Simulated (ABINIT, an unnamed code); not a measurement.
# A GW run on P2Ru (Pnnm) in ABINIT, with inputs changed

What do changed inputs do to GW on P2Ru (Pnnm)?

Calculated with ABINIT 10.8.3; LDA and many-body steps on it, plane waves.

## 1. The starting structure

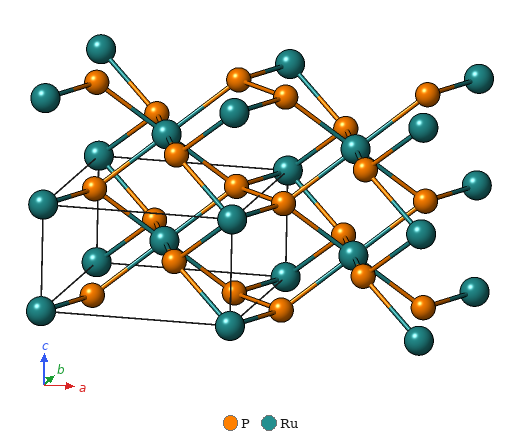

The starting structure, seen slightly off an axis (phosphorus orange, ruthenium teal). 2×1×2 cells are drawn. Some periodic images of atoms are drawn too.

The cell and positions come from the Crystallography Open Database and are kept as given unless a step says otherwise.

## 2. Screening, 4×2×4 mesh, 181 bands, screening to 176.9 eV

This step: ABINIT 10.8.3; RPA screening on LDA, plane waves, norm-conserving pseudopotentials.

The RPA dielectric matrix is built and inverted for each q.

run.abi

```
acell 3*1.0 Angstrom
rprim 
  5.116900000000 0.000000000000 0.000000000000
  0.000000000000 5.891500000000 0.000000000000
  0.000000000000 0.000000000000 2.870900000000
ntypat 2
znucl 15 44
natom 6
typat 1 1 1 1 2 2
xred 
  0.161700000000 0.372700000000 0.000000000000
  0.838300000000 0.627300000000 0.000000000000
  0.661700000000 0.127300000000 0.500000000000
  0.338300000000 0.872700000000 0.500000000000
  0.000000000000 0.000000000000 0.000000000000
  0.500000000000 0.500000000000 0.500000000000
pp_dirpath "pseudos"
pseudos "P.upf, Ru.upf"
ecut 40
ngkpt 4 2 4
nshiftk 1
shiftk 0 0 0
kptopt 1
chksymbreak 0
istwfk *1
occopt 1
irdwfk 1
optdriver 3
nband 181
ecuteps 6.5
inclvkb 2
awtr 1
symchi 1
indata_prefix "in"
outdata_prefix "out"
tmpdata_prefix "tmp"
```

Command:

```bash
$ OMP_NUM_THREADS=1 mpirun -n 16 abinit run.abi > log
```

Log:

```text
.Version 10.8.3 of ABINIT. v10.8.2 released Aug 2026.

 Symmetries : space group Pn n m (# 58); Bravais oP (primitive ortho.)
[... echo of the input left out ...]
== DATASET  1 ==================================================================
-   mpi_nproc: 16, omp_nthreads: 1 (-1 if OMP is not activated)

--- !DatasetInfo
iteration_state: {dtset: 1, }
dimensions: {natom: 6, nkpt: 18, mband: 181, nsppol: 1, nspinor: 1, nspden: 1, mpw: 7104, }
cutoff_energies: {ecut:  40.0, pawecutdg:  -1.0, }
electrons: {nelect:   5.20000000E+01, charge:   0.00000000E+00, occopt:   1.00000000E+00, tsmear:   1.00000000E-02, }

 SCREENING: Calculation of the susceptibility and dielectric matrices

 Based on a program developped by R.W. Godby, V. Olevano, G. Onida, and L. Reining.
 Incorporated in ABINIT by V. Olevano, G.-M. Rignanese, and M. Torrent.
.Using double precision arithmetic ; gwpc =  8

[... cell and pseudopotentials left out ...]
--------------------------------------------------------------------------------

 ==== K-mesh for the wavefunctions ====
 Number of points in the irreducible wedge :    18
[... list of points left out ...]
 Together with  8 symmetry operations and time-reversal symmetry
 yields    32 points in the full Brillouin Zone.

 ==== Q-mesh for the screening function ====
 Number of points in the irreducible wedge :    18
[... list of points left out ...]
 Together with  8 symmetry operations and time-reversal symmetry
 yields    32 points in the full Brillouin Zone.

 setmesh: FFT mesh size selected  =    48x   54x   30
          total number of points  =        77760

 vcoul_init : cutoff-mode = AUXILIARY_FUNCTION
 q-points for optical limit:   1
     1)      0.000010    0.000020    0.000030

- screening: taking advantage of time-reversal symmetry
- Maximum band index for partially occupied states nbvw = 26
- Remaining bands to be divided among processors   nbcw = 155
- Number of bands treated by each node ~9

 Number of electrons calculated from density =   52.0000; Expected =   52.0000
 average of density, n =  0.089034
 r_s =    1.3893
 omega_plasma =   28.7828 [eV]

 calculating chi0 at frequencies [eV] :
  1    0.000000E+00    0.000000E+00
  2    0.000000E+00    2.878283E+01

--------------------------------------------------------------------------------
  q-point number  1        q = ( 0.000000, 0.000000, 0.000000) [r.l.u.]
--------------------------------------------------------------------------------
[... chi0 elements left out ...]
 For q-point:  0.000010 0.000020 0.000030
  dielectric constant =  14.6052
  dielectric constant without local fields =  15.4881

  Average fulfillment of the sum rule on Im[epsilon] for q-point    1 :     73.83  [%]
[... wings left out ...]
  q-point number  2        q = ( 0.250000, 0.000000, 0.000000) [r.l.u.]
--------------------------------------------------------------------------------
[... chi0 elements left out ...]
  Average fulfillment of the sum rule on Im[epsilon] for q-point    2 :     82.69  [%]

 [... 16 further q-points ...]
```

The job ended after 3.8 min (16 MPI ranks of Arm Neoverse V2, shared host; peak memory 15 GiB; 61 min of CPU time).

This step gave:

| Item | Value |
| --- | --- |
| ε∞ with local fields, on this mesh, along the program's q direction | 14.61 |
| the same without local fields | 15.49 |
| plasma frequency | 28.78 eV |
| plane waves in the screening matrix | 449 |

Local fields lower ε∞ by 6 %. On a Γ-centred mesh this coarse the value itself is usually too large, while a short band sum pulls it down.

## 3. Base

The self-energy is evaluated for the states that the input lists, and the levels follow from it, in one-shot runs by the linearised quasiparticle equation.

This step: G0W0 on LDA, plane waves, norm-conserving pseudopotentials.

run.abi: that of step 2 with these lines changed.

```diff
@@ -27,8 +27,19 @@
 irdwfk 1
-optdriver 3
+optdriver 4
 nband 181
+gwcalctyp 0
+ecutsigx 40
+symsigma 1
+nkptgw 3
+kptgw 
+  0.0000000000 0.5000000000 0.5000000000
+  0.0000000000 0.0000000000 0.2500000000
+  0.0000000000 0.0000000000 0.0000000000
+bdgw 
+  25 28
+  25 28
+  25 28
 ecuteps 6.5
-inclvkb 2
-awtr 1
-symchi 1
+irdscr 1
+ppmodel 1
 indata_prefix "in"
```

Log:

```text
.Version 10.8.3 of ABINIT. v10.8.2 released Aug 2026.

 Symmetries : space group Pn n m (# 58); Bravais oP (primitive ortho.)
[... echo of the input left out ...]
== DATASET  1 ==================================================================
-   mpi_nproc: 16, omp_nthreads: 1 (-1 if OMP is not activated)

--- !DatasetInfo
iteration_state: {dtset: 1, }
dimensions: {natom: 6, nkpt: 18, mband: 181, nsppol: 1, nspinor: 1, nspden: 1, mpw: 7104, }
cutoff_energies: {ecut:  40.0, pawecutdg:  -1.0, }
electrons: {nelect:   5.20000000E+01, charge:   0.00000000E+00, occopt:   1.00000000E+00, tsmear:   1.00000000E-02, }

 SIGMA: Calculation of the GW corrections

 Based on a program developped by R.W. Godby, V. Olevano, G. Onida, and L. Reining.
 Incorporated in ABINIT by V. Olevano, G.-M. Rignanese, and M. Torrent.
.Using double precision arithmetic ; gwpc =  8

[... cell and pseudopotentials left out ...]
--------------------------------------------------------------------------------

 ==== K-mesh for the wavefunctions ====
 Number of points in the irreducible wedge :    18
[... list of points left out ...]
 Together with  8 symmetry operations and time-reversal symmetry
 yields    32 points in the full Brillouin Zone.

 ==== Q-mesh for screening function ====
 Number of points in the irreducible wedge :    18
[... list of points left out ...]
 Together with  8 symmetry operations and time-reversal symmetry
 yields    32 points in the full Brillouin Zone.

 vcoul_init : cutoff-mode = AUXILIARY_FUNCTION
 q-points for optical limit:   1
     1)      0.000010    0.000020    0.000030
 setmesh: FFT mesh size selected  =    60x   64x   32
          total number of points  =       122880

 Number of electrons calculated from density =   52.0000; Expected =   52.0000
 average of density, n =  0.089034
 r_s =    1.3893
 omega_plasma =   28.7828 [eV]

 === KS Band Gaps ===
  >>>> For spin  1
   Minimum direct gap =   1.3356 [eV], located at k-point      :   0.0000  0.5000  0.5000
   Fundamental gap    =   0.4606 [eV], Top of valence bands at :   0.0000  0.5000  0.5000
                                       Bottom of conduction at :   0.0000  0.0000  0.2500
 SIGMA fundamental parameters:
 PLASMON POLE MODEL  1
 number of plane-waves for SigmaX                 7043
 number of plane-waves for SigmaC and W            449
 number of plane-waves for wavefunctions          7043
 number of bands                                   181
 number of independent spin polarizations            1
 number of spinorial components                      1
 number of k-points in IBZ                          18
 number of q-points in IBZ                          18
 number of symmetry operations                       8
 number of k-points in BZ                           32
 number of q-points in BZ                           32
 number of frequencies for dSigma/dE                 9
 frequency step for dSigma/dE [eV]                0.25
 number of omega for Sigma on real axis              0
 max omega for Sigma on real axis  [eV]           0.00
 zcut for avoiding poles [eV]                     0.10

 EPSILON^-1 parameters (SCR file):
 dimension of the eps^-1 matrix on file            449
 dimension of the eps^-1 matrix used               449
 number of plane-waves for wavefunctions          7043
 number of bands                                   181
 number of q-points in IBZ                          18
 number of frequencies                               2
 number of real frequencies                          1
 number of imag frequencies                          1

 matrix elements of self-energy operator (all in [eV])

 Perturbative Calculation

--- !SelfEnergy_ee
iteration_state: {dtset: 1, }
kpoint     : [   0.000,    0.500,    0.500, ]
spin       : 1
KS_gap     :    1.336
QP_gap     :    2.464
Delta_QP_KS:    1.128
data: !SigmaeeData |
     Band     E0 <VxcDFT>   SigX SigC(E0)      Z dSigC/dE  Sig(E)    E-E0       E
       25  10.503 -13.249 -14.822   1.235   0.797  -0.255 -13.518  -0.269  10.234
       26  10.503 -13.249 -14.822   1.235   0.797  -0.255 -13.518  -0.269  10.234
       27  11.838 -19.937 -15.807  -3.016   0.772  -0.295 -19.078   0.860  12.698
       28  11.838 -19.937 -15.807  -3.016   0.772  -0.295 -19.078   0.860  12.698

--- !SelfEnergy_ee
iteration_state: {dtset: 1, }
kpoint     : [   0.000,    0.000,    0.250, ]
spin       : 1
KS_gap     :    1.342
QP_gap     :    2.030
Delta_QP_KS:    0.688
data: !SigmaeeData |
     Band     E0 <VxcDFT>   SigX SigC(E0)      Z dSigC/dE  Sig(E)    E-E0       E
       25   9.444 -16.029 -17.715   1.930   0.786  -0.272 -15.837   0.191   9.635
       26   9.621 -14.830 -16.920   2.035   0.786  -0.273 -14.873  -0.043   9.577
[...]
--- !SelfEnergy_ee
iteration_state: {dtset: 1, }
kpoint     : [   0.000,    0.000,    0.000, ]
spin       : 1
KS_gap     :    1.832
QP_gap     :    1.317
Delta_QP_KS:   -0.515
data: !SigmaeeData |
     Band     E0 <VxcDFT>   SigX SigC(E0)      Z dSigC/dE  Sig(E)    E-E0       E
[...]
26  10.237 -20.759 -24.117   4.073   0.765  -0.308 -20.212   0.547  10.784
       27  12.069 -12.396  -8.812  -3.544   0.792  -0.263 -12.365   0.032  12.100
       28  13.580 -12.538  -8.136  -4.343   0.785  -0.274 -12.492   0.046  13.626

== END DATASET(S) ==============================================================
================================================================================

 -outvars: echo values of variables after computation  --------
           etotal      0.0000000000E+00
            nband         181
             nkpt          18
          spgroup          58
 [... the other variables as echoed above ...]

 Calculation completed.
```

The job ended after 28 s (16 MPI ranks; peak memory 9.4 GiB; 7.5 min of CPU time).

This step gave:

* G0W0 gap on the points computed: 0.8230 eV
* starting gap on the mesh: 0.4607 eV
* k of the valence top: 0, 0, 0
* k of the conduction bottom: 0, 0, 0.25
* Z at the valence top: 0.765
* Z at the conduction bottom: 0.778
* least direct G0W0 gap on the computed points: 1.316 eV

The gap on the mesh goes from 0.46 eV to 0.82 eV, a correction of +0.36 eV.

[end of part 1 of 2]

[Paths, hosts, dates, memory and timing lines, banners, echoed tables and standing remarks are left out of the program output.]

[Logs are printed without paths, hosts, clocks, repeated set-up lines and the standing remarks that a program may print on its own settings, such as how far it seeks lower states.]

[Runs of the session that timed out or met a known fault of the program may be left out.]

[Hosts, paths, dates, database ids (printed as entryN), source tags and the programs' standing remarks are cut or masked in the printed files.]

[G0W0 gaps are taken among the corrected bands and points alone; a level outside them can change the order at an edge.]

[Where the unnamed code stands beside ABINIT at settings called matched, ABINIT's density can come from a denser mesh and the files from another edition; pairs whose starting gaps differed by over 0.03 eV were left out, so agreement reads better than it is.]
